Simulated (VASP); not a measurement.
# Sb (Antimony) with PBEsol: from relaxation to properties

How well does PBEsol reproduce what experiment finds for Sb (Antimony)? The cell is relaxed first, and properties follow on it. The steps: relaxing cell and atoms (PBEsol), density, ELF and potential (PBEsol), band structure (PBEsol), total and projected DOS (PBEsol), zone-centre phonons (PBEsol), volume scan with PBEsol and fit for PBEsol. Left out of this account: 1 further run (relaxation: it shows nothing beyond the runs told). The start is a cell from a database of measured crystal structures.

Program: VASP 6.6.1. Level of theory: PBEsol; plane waves and PAW (Sb). Results are calculated unless marked as measured.

**What experiment says.**

“Effect of pressure on the Raman modes of antimony” (2006, arxiv:cond-mat/0608676) quotes from earlier work for Sb, A7 (Sb-I) (quoted from earlier work, 4 K): lattice constant a (a, hexagonal cell) 4.3007 Å.

For Sb, rhombohedral beta-phase (grey arsenic type) (bulk-thickness antimony), “Two-dimensional antimonene single crystals grown by van der Waals epitaxy” (2016, pmc:5116078) gives, by Raman spectroscopy, 532 nm excitation, Lorentz fit: Raman mode (Eg, in-plane) 110.7 cm⁻¹; Raman mode (A1g, out-of-plane) 149.2 cm⁻¹.

Most raw output is cut from this account.

### 1. Set-up

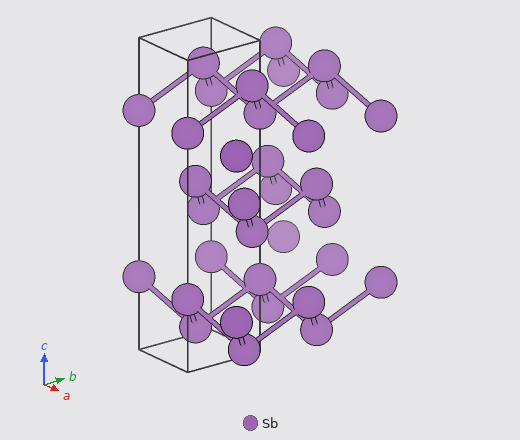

Start, viewed slightly off an axis; antimony purple. 2×2×1 cells are drawn. This picture shows the conventional cell, with its axes. Bonds to atoms that aren't drawn are left out. Some periodic images of atoms are drawn too.

### 2. Relaxing cell and atoms (PBEsol)

Properties are meant for the cell that this level of theory prefers, so cell and atoms are relaxed first (ISIF = 3) until forces and stress are small; EDIFFG sets the threshold. PBEsol restores the gradient expansion of exchange and is tuned for the cells of solids.

Input file INCAR:

```
SYSTEM = Sb
PREC = Accurate
ENCUT = 400
EDIFF = 1E-06
NELM = 100
ISMEAR = 0
SIGMA = 0.05
LREAL = .FALSE.
ALGO = Normal
GGA = PS
NBANDS = 11
LORBIT = 11
LWAVE = .FALSE.
LCHARG = .FALSE.
KPAR = 2
IBRION = 2
NSW = 60
ISIF = 3
EDIFFG = -0.01
```

Input file POSCAR:

```
Sb
1.0
    2.1542000000      1.2437279499      3.7580000000
   -2.1542000000      1.2437279499      3.7580000000
    0.0000000000     -2.4874558998      3.7580000000
Sb
2
Direct
    0.2334900000      0.2334900000      0.2334900000
    0.7665100000      0.7665100000      0.7665100000
```

Input file KPOINTS:

```
Automatic mesh
0
Gamma
6 6 6
0 0 0
```

PAW data sets: Sb (PBE family, release 64).

The run is started by

```sh
> mpirun -np 2 vasp_std
```

Run time: 14 s. Hardware: 2 MPI ranks of Intel Xeon 6975P-C (Granite Rapids), shared host; peak memory 0.31 GiB.

The k-mesh is coarse for a metal. The PAW data sets were made with PBE, which is usual practice but a small mismatch for other functionals. The run keeps the 12 symmetry operations of its start, so it cannot find a distortion of lower symmetry.

Step by step:

```tsv
step	energy less that of the first step (eV)	largest force (eV/Å)	pressure (GPa)	volume (Å³)
1	0.0000	0.0628	0.29	60.41
2	-0.0004	0.0052	-0.28	60.89
3	-0.0005	0.0169	-0.10	60.73
4	-0.0007	0.0146	-0.07	60.65
5	-0.0009	0.0114	-0.01	60.46
6	-0.0009	0.0110	-0.03	60.44
7	-0.0009	0.0111	0.00	60.41
8	-0.0009	0.0111	0.02	60.43
9	-0.0009	0.0111	0.01	60.44
10	-0.0009	0.0011	-0.03	60.44
```

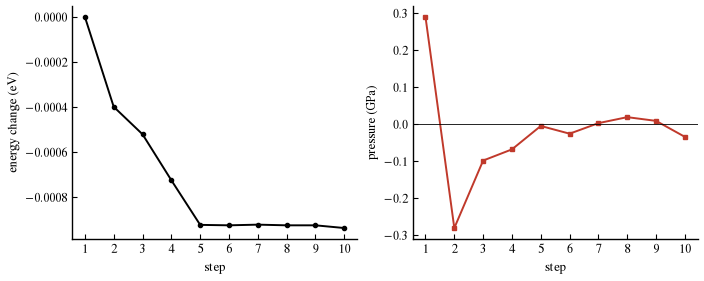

Energy and pressure along the relaxation.

```tsv
conventional cell, symmetrised	before	after	change
a (Å)	4.308	4.325	+0.4 %
b (Å)	4.308	4.325	+0.4 %
c (Å)	11.274	11.193	-0.7 %
volume (Å³/atom)	30.21	30.22	+0.0 %
```

Final coordinates:

```cif
data_structure
_symmetry_space_group_name_H-M 'P 1'
_symmetry_Int_Tables_number 1
_cell_length_a 4.4895
_cell_length_b 4.4895
_cell_length_c 4.4895
_cell_angle_alpha 57.589
_cell_angle_beta 57.589
_cell_angle_gamma 57.589
_cell_volume 60.44
loop_
_atom_site_label
_atom_site_type_symbol
_atom_site_fract_x
_atom_site_fract_y
_atom_site_fract_z
_atom_site_occupancy
Sb1 Sb 0.23413 0.23413 0.23413 1
Sb2 Sb 0.76587 0.76587 0.76587 1
```

Numbers from this step:

```yaml
electrons: 10
bands: 11
irreducible_k_points: 32
symmetry_operations: 12
free_energy_toten: -9.130 eV
energy_at_zero_smearing: -9.129 eV
fermi_energy: 7.149 eV
pressure: -0.03449 GPa
metallic: yes
scf_cycles_over_all_ionic_steps: 40
```

It ends with a largest force of 0.001 eV/Å and a pressure of -0.03 GPa. The volume lies +0.0 % from that of the database's start.

### 3. Density, ELF and potential (PBEsol)

The relaxed cell gets a fresh self-consistent run, on a basis set for its own volume, to fix the density and to check the remaining stress.

Changes to INCAR since step 2:

```diff
@@ -13,7 +13,5 @@
 LWAVE = .FALSE.
-LCHARG = .FALSE.
-KPAR = 2
-IBRION = 2
-NSW = 60
-ISIF = 3
-EDIFFG = -0.01
+LCHARG = .TRUE.
+ISIF = 2
+LELF = .TRUE.
+LVHAR = .TRUE.
```

Input file POSCAR:

```
Sb
1.0
    2.1624488920      1.2484904499      3.7310398501
   -2.1624488920      1.2484904499      3.7310398501
    0.0000000000     -2.4969808999      3.7310398501
Sb
2
Direct
    0.2341336489      0.2341336489      0.2341336489
    0.7658663511      0.7658663511      0.7658663511
```

KPOINTS is that of step 2.

The run is started by

```sh
> mpirun -np 2 vasp_std
```

The job ended after 4.2 s (2 MPI ranks; peak memory 0.26 GiB).

This step gave:

```yaml
scf_cycles: 10
bands: 12
pressure: -0.02909 GPa
```

Valence electrons inside each PAW sphere by angular momentum. Sphere charges, by row:

```tsv
atom	s (e)	p (e)	d (e)	tot (e)
Sb1	1.218	1.143	0.035	2.395
Sb2	1.218	1.143	0.035	2.395
```

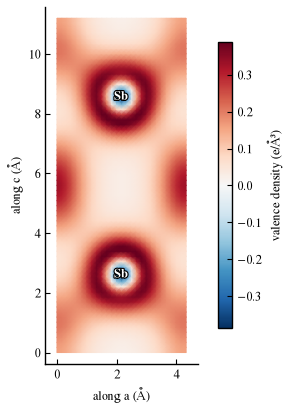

Valence density in the ac plane of the conventional cell at fractional y = 0.000, with atoms of Sb within 0.2 Å of it. It is the smooth field of the valence electrons, not physical close to the nuclei. The map starts off the cell's origin, so that atoms lie inside it.

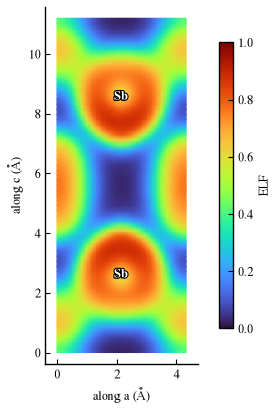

ELF in the ac plane of the conventional cell at fractional y = 0.000, with atoms of Sb within 0.2 Å of it. It is the smooth field of the valence electrons, not physical close to the nuclei. The map starts off the cell's origin, so that atoms lie inside it.

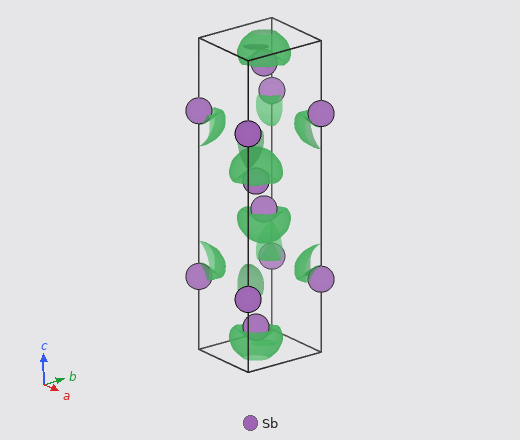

Surface of ELF = 0.81.

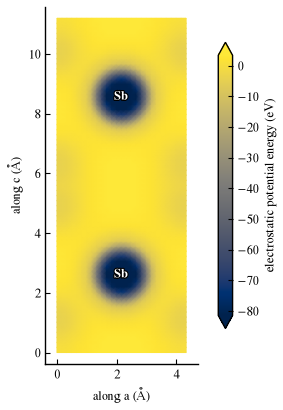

Electrostatic potential energy in the ac plane of the conventional cell at fractional y = 0.000, with atoms of Sb within 0.2 Å of it. With pseudopotentials it is smooth inside the atoms' cores, unlike the true potential. The map starts off the cell's origin, so that atoms lie inside it.

In this run the pressure is -0.03 GPa, small enough to go on.

### 4. Band structure (PBEsol)

Levels along the symmetry lines show where the bands peak and cross; KPOINTS_OPT computes them in the converged potential.

Input file INCAR:

```
SYSTEM = Sb
PREC = Accurate
ENCUT = 400
EDIFF = 1E-06
NELM = 100
ISMEAR = 0
SIGMA = 0.05
LREAL = .FALSE.
ALGO = Normal
GGA = PS
NBANDS = 17
LORBIT = 11
LWAVE = .FALSE.
LCHARG = .FALSE.
KPAR = 2
```

POSCAR is that of step 3.

KPOINTS is that of step 3.

Input file KPOINTS_OPT:

```
Line mode
16
Line-mode
Reciprocal
  0.00000000   0.00000000   0.00000000 GAMMA
  0.50000000   0.00000000   0.00000000 L

  0.50000000   0.00000000   0.00000000 L
  0.50000000   0.24131488  -0.24131488 B1

  0.75868512   0.50000000   0.24131488 B
  0.50000000   0.50000000   0.50000000 Z

  0.50000000   0.50000000   0.50000000 Z
  0.00000000   0.00000000   0.00000000 GAMMA

  0.00000000   0.00000000   0.00000000 GAMMA
  0.37065744   0.00000000  -0.37065744 X

  0.62934256   0.37065744   0.00000000 Q
  0.50000000   0.50000000   0.00000000 F

  0.50000000   0.50000000   0.00000000 F
  0.62934256   0.62934256   0.24131488 P1

  0.62934256   0.62934256   0.24131488 P1
  0.50000000   0.50000000   0.50000000 Z

  0.50000000   0.00000000   0.00000000 L
  0.75868512   0.37065744   0.37065744 P
```

The run is started by

```sh
> mpirun -np 2 vasp_std
```

The job ended after 16 s (2 MPI ranks; peak memory 0.35 GiB).

Spin-orbit coupling is off here; with elements this heavy it splits and shifts levels by tenths of an eV or more.

This step gave:

| Item | Value |
| --- | --- |
| bands | 17 |
| pressure | -0.02788 GPa |

The electronic bands at the labelled points (eV, zero at the Fermi level; # counts the bands kept):

```tsv
point	#1	#2	#3	#4	#5	#6	#7	#8
Γ	-4.83	-2.02	-1.84	-1.84	2.10	2.69	2.69	4.98
L	-9.68	-1.91	-1.76	-0.32	-0.27	0.16	0.40	7.58
B1	-9.07	-5.02	-4.90	-0.70	0.62	4.52	4.58	6.00
jump to B	-9.07	-5.02	-4.90	-0.70	0.62	4.52	4.58	6.00
Z	-9.04	-1.33	-1.33	-0.57	0.03	0.03	1.00	7.00
Γ	-4.83	-2.02	-1.84	-1.84	2.10	2.69	2.69	4.98
X	-9.13	-5.35	-3.19	-2.95	2.78	3.22	4.01	5.92
jump to Q	-9.13	-5.35	-3.19	-2.95	2.78	3.22	4.01	5.92
F	-8.00	-5.50	-3.76	-3.71	1.47	4.93	5.44	6.93
P1	-8.76	-5.39	-3.25	-2.77	2.47	3.14	4.49	6.02
Z	-9.04	-1.33	-1.33	-0.57	0.03	0.03	1.00	7.00
jump to L	-9.68	-1.91	-1.76	-0.32	-0.27	0.16	0.40	7.58
P	-8.76	-5.39	-3.25	-2.77	2.47	3.14	4.49	6.02
```

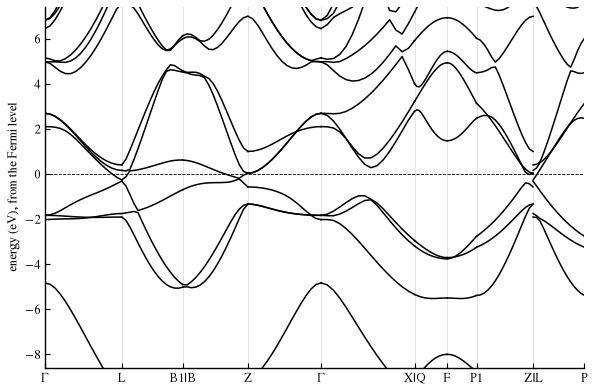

Electronic bands along the path.

There is no gap at this level.

### 5. Total and projected DOS (PBEsol)

A density of states needs more k-points than a total energy; ISMEAR = -5 takes tetrahedra, and LORBIT projects the states on the PAW spheres. The mesh is finer than in the run before.

Changes to INCAR since step 4:

```diff
@@ -5,3 +5,3 @@
 NELM = 100
-ISMEAR = 0
+ISMEAR = -5
 SIGMA = 0.05
@@ -15 +15,2 @@
 KPAR = 2
+NEDOS = 2001
```

POSCAR is that of step 4.

Input file KPOINTS:

```
Automatic mesh
0
Gamma
9 9 9
0 0 0
```

The run is started by

```sh
> mpirun -np 2 vasp_std
```

Wall time 11 s (2 MPI ranks); peak memory 0.36 GiB; 20 s of CPU time.

This mesh shows a gap, but another run on the same cell finds none, so it misses the points where the bands meet. On this mesh force components of up to 0.11 eV/Å appear, so the relaxed positions are not converged with the sampling.

This step gave:

```
irreducible k-points : 85
free energy (TOTEN)  : -9.119 eV
Fermi energy         : 7.026 eV
pressure             : -0.02014 GPa
```

The density of states has structure finer than the step of the table below, so its rows give means over 1 eV, whole bins alone (the curve runs from -12.0 to 6.93 eV). Peaks (eV: height): total -1.8: 1.62, 0.9: 2.07, 2.1: 2.16, 5.4: 1.95; Sb p -1.8: 0.627, 0.9: 0.714, 2.1: 0.656, 3.6: 0.561; Sb s -10.2: 0.842, -8.6: 0.782, 0.9: 0.157; Sb d 2.1: 0.115, 3.6: 0.0906, 4.5: 0.134, 5.4: 0.200.

States under -12.0 eV and over 6.9 eV are left out. Table of density of states by energy, zero at the valence-band top; means over each step; values in states/eV/cell:

```tsv
energy (eV)	total	Sb p	Sb s	Sb d
-11	0.800	0.0216	0.413	8.6e-4
-10	0.826	0.0240	0.447	0.00193
-9	0.812	0.0347	0.442	0.00221
-8	0.765	0.0353	0.435	0.00239
-7	0.293	0.0160	0.175	7.6e-4
-6	0.111	0.00622	0.0711	1.2e-5
-5	0.615	0.189	0.0259	0.00212
-4	1.09	0.371	0.0243	0.00700
-3	1.52	0.550	0.0421	0.0136
-2	1.52	0.579	0.0628	0.0189
-1	1.17	0.423	0.0973	0.0185
0	0.156	0.0518	0.0170	0.00323
1	1.51	0.524	0.110	0.0465
2	1.59	0.526	0.0768	0.0715
3	1.20	0.452	0.0457	0.0535
4	1.33	0.441	0.0312	0.0840
5	1.65	0.459	0.0258	0.135
6	1.15	0.249	0.0103	0.139
```

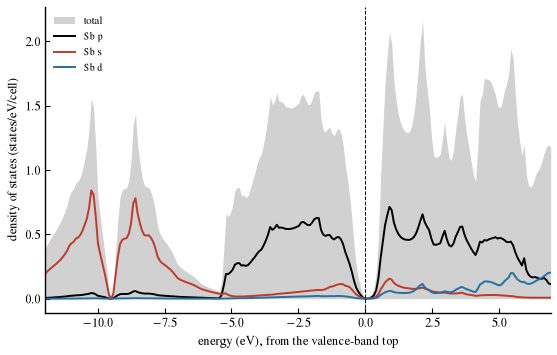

Density of states against energy.

Force by atom:

```tsv
atom	x (eV/Å)	y (eV/Å)	z (eV/Å)	size
Sb1	0.000	0.000	0.112	0.112
Sb2	0.000	0.000	-0.112	0.112
```

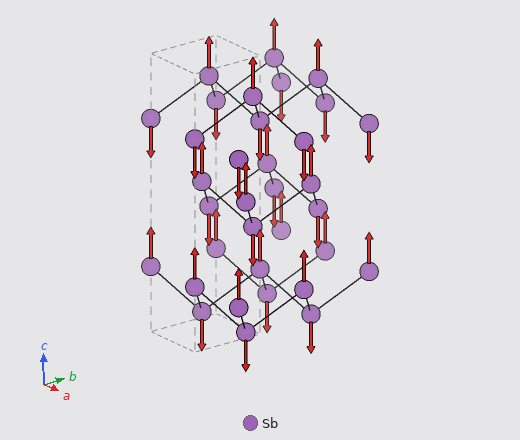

Force as arrows, the longest 0.112 eV/Å. Bonds to atoms that aren't drawn are left out. 2×2×1 conventional cells are drawn. Some periodic images of atoms are drawn too.

### 6. Zone-centre phonons (PBEsol)

Zone-centre modes test whether the atoms sit at a minimum within this cell. IBRION = 8 takes the force constants from linear response, which needs tightly converged orbitals.

Input file INCAR:

```
SYSTEM = Sb
PREC = Accurate
ENCUT = 400
EDIFF = 1E-08
NELM = 100
ISMEAR = 1
SIGMA = 0.2
LREAL = .FALSE.
ALGO = Normal
GGA = PS
NBANDS = 11
LORBIT = 11
LWAVE = .FALSE.
LCHARG = .FALSE.
KPAR = 2
IBRION = 8
ISIF = 2
```

POSCAR is that of step 5.

Input file KPOINTS:

```
Automatic mesh
0
Gamma
11 11 11
0 0 0
```

The run is started by

```sh
> mpirun -np 2 vasp_std
```

The job ended after 1.8 min (2 MPI ranks; peak memory 1.3 GiB; 3.5 min of CPU time).

Energies printed during the response cycles are not total energies of the cell.

Numbers from this step:

```
bands                     : 11
irreducible k-points      : 146
pressure of the cell      : -0.08599 GPa
largest force of the cell : 0.1332 eV/Å
Fermi energy              : 7.153 eV
```

Modes at Γ:

```tsv
mode	frequency (cm⁻¹)	symmetry
1	0.0	acoustic
2	0.0	acoustic
3	0.0	acoustic
4	101.9	Eg
5	101.9	Eg
6	147.7	A1g
```

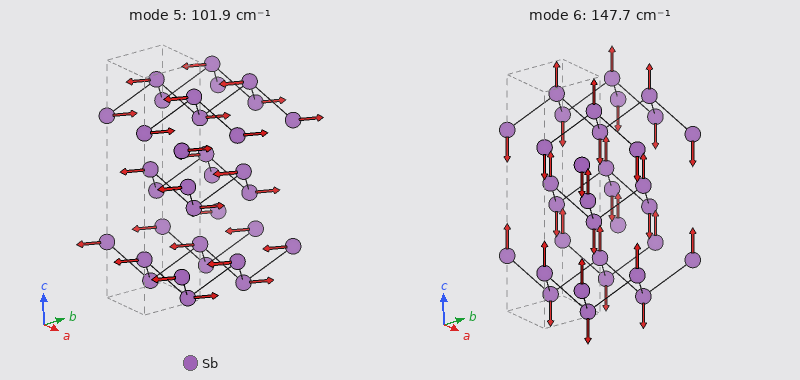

Displacement patterns of modes 5 and 6 at Γ; arrows are exaggerated. Bonds to atoms that aren't drawn are left out. 2×2×1 conventional cells are drawn. Some periodic images of atoms are drawn too.

The three acoustic modes come out at zero, and all others are real. By the characters of their eigenvectors the optical modes sort into (cm⁻¹) Raman active: Eg 102, A1g 148. With a centre of inversion no mode is active in both.

### 7. Volume scan with PBEsol, volume scale 0.94

An equation of state needs energies on both sides of the minimum, all on one mesh and cutoff.

Input file INCAR:

```
SYSTEM = Sb
PREC = Accurate
ENCUT = 400
EDIFF = 1E-06
NELM = 100
ISMEAR = 0
SIGMA = 0.05
LREAL = .FALSE.
ALGO = Normal
GGA = PS
NBANDS = 11
LORBIT = 11
LWAVE = .FALSE.
LCHARG = .FALSE.
KPAR = 2
ISIF = 2
```

Input file POSCAR:

```
Sb
1.0
    2.1183048954      1.2230039016      3.6548748082
   -2.1183048954      1.2230039016      3.6548748082
    0.0000000000     -2.4460078033      3.6548748082
Sb
2
Direct
    0.2341336489      0.2341336489      0.2341336489
    0.7658663511      0.7658663511      0.7658663511
```

Input file KPOINTS:

```
Automatic mesh
0
Gamma
6 6 6
0 0 0
```

The run is started by

```sh
> mpirun -np 2 vasp_std
```

It took 3.8 s on 2 MPI ranks; peak memory 0.3 GiB; 6.5 s of CPU time.

The scan keeps the cell's shape and the fractional positions fixed.

Numbers from this step:

| Property | Result |
| --- | --- |
| irreducible k-points | 32 |
| free energy (TOTEN) | -9.088 eV |
| energy at zero smearing | -9.087 eV |
| Fermi energy | 8.055 eV |
| pressure | 4.021 GPa |

Force by atom:

```tsv
atom	x (eV/Å)	y (eV/Å)	z (eV/Å)	size
Sb1	0.000	0.000	0.352	0.352
Sb2	0.000	0.000	-0.352	0.352
```

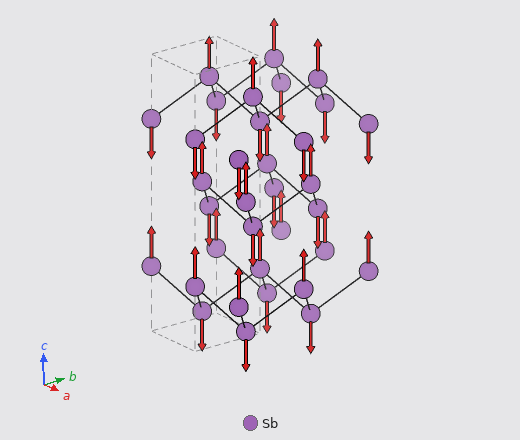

Force as arrows, the longest 0.352 eV/Å. Bonds to atoms that aren't drawn are left out. 2×2×1 conventional cells are drawn. Some periodic images of atoms are drawn too.

The pressure here is 4.02 GPa.

### 8. Volume scan with PBEsol, volume scale 0.96

INCAR is that of step 7.

Input file POSCAR:

```
Sb
1.0
    2.1332230270      1.2316168889      3.6806142112
   -2.1332230270      1.2316168889      3.6806142112
    0.0000000000     -2.4632337779      3.6806142112
Sb
2
Direct
    0.2341336489      0.2341336489      0.2341336489
    0.7658663511      0.7658663511      0.7658663511
```

KPOINTS is that of step 7.

The run is started by

```sh
> mpirun -np 2 vasp_std
```

It took 3.8 s on 2 MPI ranks; peak memory 0.3 GiB; 6.4 s of CPU time.

This step gave:

```
free energy (TOTEN)     : -9.112 eV
energy at zero smearing : -9.112 eV
Fermi energy            : 7.732 eV
pressure                : 2.476 GPa
```

Force by atom:

```tsv
atom	x (eV/Å)	y (eV/Å)	z (eV/Å)	size
Sb1	0.000	0.000	0.233	0.233
Sb2	0.000	0.000	-0.233	0.233
```

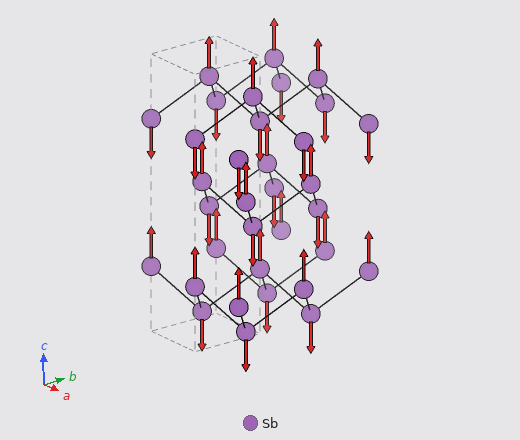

Force as arrows, the longest 0.233 eV/Å. Bonds to atoms that aren't drawn are left out. 2×2×1 conventional cells are drawn. Some periodic images of atoms are drawn too.

The pressure falls from 4.02 to 2.48 GPa.

### 9. Volume scan with PBEsol, volume scale 0.98

INCAR is that of step 8.

Input file POSCAR:

```
Sb
1.0
    2.1479353749      1.2401110669      3.7059985597
   -2.1479353749      1.2401110669      3.7059985597
    0.0000000000     -2.4802221339      3.7059985597
Sb
2
Direct
    0.2341336489      0.2341336489      0.2341336489
    0.7658663511      0.7658663511      0.7658663511
```

KPOINTS is that of step 8.

The run is started by

```sh
> mpirun -np 2 vasp_std
```

The job ended after 3.4 s (2 MPI ranks; peak memory 0.31 GiB).

The pressure falls from 2.48 to 1.14 GPa.

The run ends at a pressure of 1.14 GPa, with forces up to 0.12 eV/Å.

### 10. Volume scan with PBEsol, volume scale 1

INCAR is that of step 9.

Input file POSCAR:

```
Sb
1.0
    2.1624488920      1.2484904499      3.7310398501
   -2.1624488920      1.2484904499      3.7310398501
    0.0000000000     -2.4969808999      3.7310398501
Sb
2
Direct
    0.2341336489      0.2341336489      0.2341336489
    0.7658663511      0.7658663511      0.7658663511
```

KPOINTS is that of step 9.

The run is started by

```sh
> mpirun -np 2 vasp_std
```

Elapsed: 3.8 s, on 2 MPI ranks; peak memory 0.3 GiB; 6.4 s of CPU time.

The pressure falls from 1.14 to -0.03 GPa.

The run ends at a pressure of -0.03 GPa, with forces up to 8.0e-4 eV/Å.

(Continued in part 2 of 2.)

[Lines on the potential files, build, host, timing and source positions are cut from VASP's logs without a mark.]

[Logs are printed without paths, hosts, clocks, repeated set-up lines and the standing remarks that a program may print on its own settings, such as how far it seeks lower states.]

[Hosts, paths, dates, database ids (printed as entryN), source tags and the programs' standing remarks are cut or masked in the printed files.]

[A measured line is paired with the nearest computed mode of its activity, which favours agreement.]

[In band tables of VASP the shares of atoms and orbitals are scaled to a sum of 1 inside the atoms' spheres.]
